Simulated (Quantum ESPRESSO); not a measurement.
# A hop: V_O in In₂O₃

An O vacancy in In₂O₃ (R3̄c), in a supercell of 80 atoms with charge +2. A path for an O atom between two relaxed sites was found by the nudged elastic band method with three images, the highest of which climbs to the saddle (PBEsol, Quantum ESPRESSO). Points are images; the line only guides the eye.

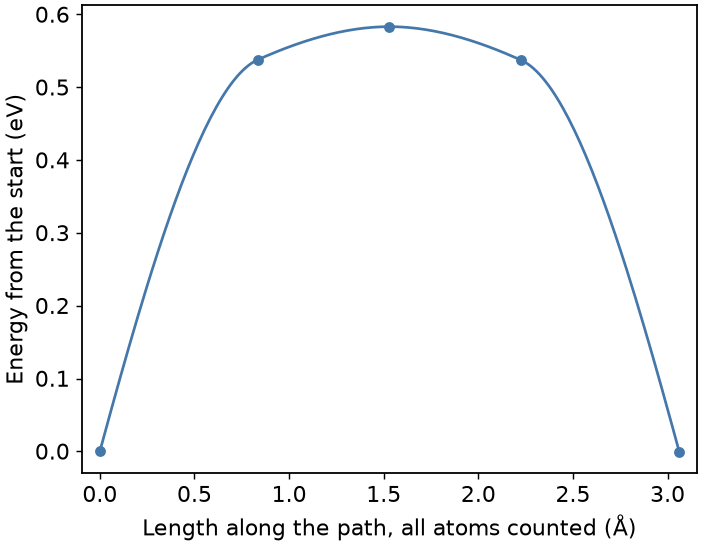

The barrier is 0.58 eV, the same both ways to within 0.01 eV. With an assumed attempt frequency of 10¹³ per second, that means about 450000 hops per second at 400 K. Charged cells stand in a uniform background.

Unless a measurement is named, the values are calculated.

The run (Quantum ESPRESSO's neb.x, nudged elastic band, PBEsol, In32O47, 79 atoms, charge +2, cutoff 489.8 eV) took 67 min on 4 MPI ranks of Arm Neoverse V1, shared host.

[This study's Quantum ESPRESSO runs used version 7.5.]
